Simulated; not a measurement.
# AlN (F-43m): from the cell to its phonons, part 3 of 3

Wanted: phonon frequencies of AlN (F-43m) and what follows from them.

DFT LDA, scalar-relativistic, plane waves, PAW; PAW set soft_1.

So far. Step 3 (Relaxing to small forces for the phonons): The forces vanish by symmetry and the pressure is 0.002 GPa, within the tolerances set. The cell now holds 10.23 Å³/atom. Step 4 (Linear response at the zone centre): Before it was imposed, the acoustic sum rule was missed by 8.1e-5 eV/Å² and the charge sum rule by 8.3e-4 e. Small misses are needed for a sound result but don't prove that mesh and cutoff are converged. The relaxed cell has a = 4.342 Å (conventional setting).

**5. Phonons on a q mesh (continued)**

The partial phonon density of states has structure finer than the step of the table below, so its rows give means over 50 cm⁻¹, whole bins alone (the curve runs from -10 to 937 cm⁻¹). Peaks (cm⁻¹: height): Al 317.6: 0.00961, 520.0: 0.0105, 663.0: 0.0170; N 668.9: 0.0508, 734.4: 0.0174.

Phonopy on the run's constants, 21x21x21 mesh, Gaussian sigma 6.8 cm-1. Interpolated from a 4×4×4 q mesh. The partial phonon density of states by wavenumber; means over each step; values in 1/cm⁻¹/cell:

```csv
wavenumber (cm⁻¹),Al,N
50,1.5e-4,7.8e-5
100,5.4e-4,2.7e-4
150,0.00131,6.2e-4
200,0.00308,0.00135
250,0.00638,0.00249
300,0.00834,0.00270
350,0.00782,0.00206
400,0.00544,0.00130
450,0.00241,7.7e-4
500,0.00675,0.00100
550,0.00445,3.5e-4
600,3.0e-4,7.6e-6
650,0.00712,0.0212
700,0.00248,0.0108
750,0.00137,0.00967
800,0.00106,0.00322
850,7.8e-4,0.00173
900,2.0e-4,3.9e-4
```

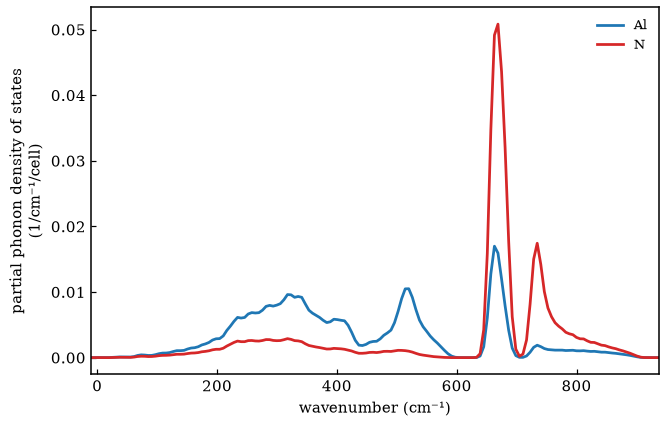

Partial phonon density of states against wavenumber.

Second derivatives of the energy by pair, one row for each kind of neighbour of each atom listed. Each entry sums the pair over the periodic images of the supercell that the q mesh stands for, and in a polar crystal it holds the long-range dipole part too. Force constants by pair, by row:

```csv
atom,neighbour,distance (Å),third of the trace (eV/Å²),along the pair's line (eV/Å²)
Al1,itself,0,21.79,–
Al1,N,1.88,-4.502,-8.779
Al1,Al,3.07,-0.263,-2.514
Al1,N,3.6,-0.0468,0.7094
Al1,Al,4.342,-0.0348,-0.4786
Al1,N,4.732,0.1364,0.6257
Al1,Al,5.318,-0.0985,-0.3702
Al1,N,5.641,0.0469,0.2017
Al1,N,5.641,0.0274,0.1906
N2,itself,0,21.24,–
N2,Al,1.88,-4.502,-8.779
N2,N,3.07,-0.2924,-1.831
N2,Al,3.6,-0.0468,0.7094
N2,N,4.342,0.0305,-0.2666
N2,Al,4.732,0.1364,0.6257
N2,N,5.318,-0.0528,-0.2848
N2,Al,5.641,0.0274,0.1906
N2,Al,5.641,0.0469,0.2017
```

Harmonic thermodynamic functions per atom, from the density of states. Interpolated from a 4×4×4 q mesh. Thermodynamic functions, by row:

```csv
T (K),F_vib (meV/atom),S (J/mol-atom/K),C_V (J/mol-atom/K)
0,98.06,0,0
50,98.05,0.132,0.431
100,97.78,1.087,2.894
200,94.71,5.155,9.652
300,86.78,10.16,15.03
400,73.72,14.98,18.35
500,55.9,19.31,20.34
600,33.87,23.14,21.59
700,8.1,26.53,22.4
800,-20.99,29.56,22.95
900,-53.07,32.28,23.35
1000,-87.83,34.76,23.64
```

Harmonic mean-square displacement, third of the trace. Interpolated from a 4×4×4 q mesh. Mean square displacements, by row:

```csv
T (K),Al1 U_eq (Å²),N2 U_eq (Å²)
0,0.00174,0.0023
100,0.0019,0.00244
300,0.00314,0.00349
600,0.0056,0.00576
```

Symmetry leaves 8 wavevectors to solve. The lowest mode among them, the acoustic zeros apart, lies at q = (0, 0, 0.25) and is real, 164 cm⁻¹.

**6. Another isotope**

An isotope changes the mass and not the force constants, so no new electronic calculation is needed; the shifts show which modes move this element.

The same force constants with the mass of N changed from 14.007 to 15.000 u (phonopy, no LO-TO term). Both lists are sorted by frequency; levels can cross, so a row need not hold one and the same mode. Modes under 3 cm⁻¹ are left out. Isotope shifts, by row:

```csv
q,rank,natural mass (cm⁻¹),changed mass (cm⁻¹)
0 0 0,4,665,650.4
0 0 0,5,665,650.4
0 0 0,6,665,650.4
0 0 0.25,1,164,162.1
0 0 0.25,2,164,162.1
0 0 0.25,3,369.5,365.6
0 0 0.25,4,661,645.9
0 0 0.25,5,661,645.9
0 0 0.25,6,844.1,824.5
0 0 -0.5,1,226.6,224.2
0 0 -0.5,2,226.6,224.2
0 0 -0.5,3,583.5,583.5
0 0 -0.5,4,655.6,640.2
0 0 -0.5,5,655.6,640.2
0 0 -0.5,6,733.7,709
0 0.25 0.25,1,247.3,245
0 0.25 0.25,2,247.3,245
0 0.25 0.25,3,351.5,347.6
0 0.25 0.25,4,669.1,652.8
0 0.25 0.25,5,669.1,652.8
0 0.25 0.25,6,845.9,826.6
```

A mode of this element alone would shift by -3.37 %. The highest zone-centre frequency without the field goes from 665.0 to 650.4 cm⁻¹ (-2.2 %). The product of the frequency ratios over all optical modes at Γ is 0.935; the product rule, (m/m′)^(3k/2) (M′/M)^(3/2) with k = 1 such atoms and M the mass of the cell, gives 0.935.

**7. Summary of results**

| Item | Value |
| --- | --- |
| space group after relaxation (within 0.01 Å) | F-43m |
| volume per atom | 10.2 Å³ |
| gap on the k-mesh | 3.25 eV |
| highest optical mode at the zone centre (no LO-TO term) | 665 cm⁻¹ |
| top of the zone-centre spectrum with the field | 902 cm⁻¹ |
| lowest optical zone-centre mode | 665 cm⁻¹ |
| mean high-frequency dielectric constant | 4.54 |
| mean static dielectric constant | 8.36 |
| largest Born charge (third of the trace) | 2.54 e |
| lowest mode on the q mesh (acoustic modes at Γ apart) | 164 cm⁻¹ |
| highest frequency on the path or at a solved wavevector | 902 cm⁻¹ |
| zero-point energy per atom | 98.1 meV |
| heat capacity at 300 K | 15.0 J/(mol atoms K) |
| vibrational entropy at 300 K | 10.2 J/(mol atoms K) |
| Debye temperature (second moment) | 1046 K |
| imaginary modes on the 4×4×4 q mesh | none |

What this shows: The structure is a minimum as far as tested: no mode is imaginary at the 8 irreducible wavevectors of the 4×4×4 mesh, and the softest away from the acoustic zeros lies at 164 cm⁻¹. Without the field, the optical modes at Γ form one degenerate level at 665 cm⁻¹. The highest mode in this list at Γ, 665.0 cm⁻¹, has its largest share on N (66 % of the kinetic energy). With the macroscopic field of the longitudinal modes the top of the zone-centre spectrum lies at 902 cm⁻¹, against 665 cm⁻¹ without it. Lattice motion raises the mean dielectric constant from 4.539 to 8.355. The strongest infrared line is at 665 cm⁻¹. Averaged over orientations, the strongest Raman line at 532 nm and 300 K is at 665 cm⁻¹, among the modes without the field; their longitudinal partners can be Raman active too. On the path and the mesh, the widest gap between branches runs from 591 to 653 cm⁻¹. The program warns that the interpolation holds no quadrupole term, so branches close to Γ can be off in this crystal. The PAW files were made for PBE and serve the other functionals too. These are harmonic frequencies at zero temperature: anharmonic shifts, linewidths and thermal expansion are left out.

Measured cost: 9.8 s on 4 threads of AMD EPYC 9R14 (Zen 4), shared host (DFPT phonons, LDA, AlN, 2 atoms, k-mesh 8×8×8, cutoff 420 eV, q-mesh 4×4×4).

[Logs are printed without paths, hosts, clocks, repeated set-up lines and the standing remarks that a program may print on its own settings, such as how far it seeks lower states.]

[Hosts, paths, dates, database ids (printed as entryN), source tags and the programs' standing remarks are cut or masked in the printed files.]
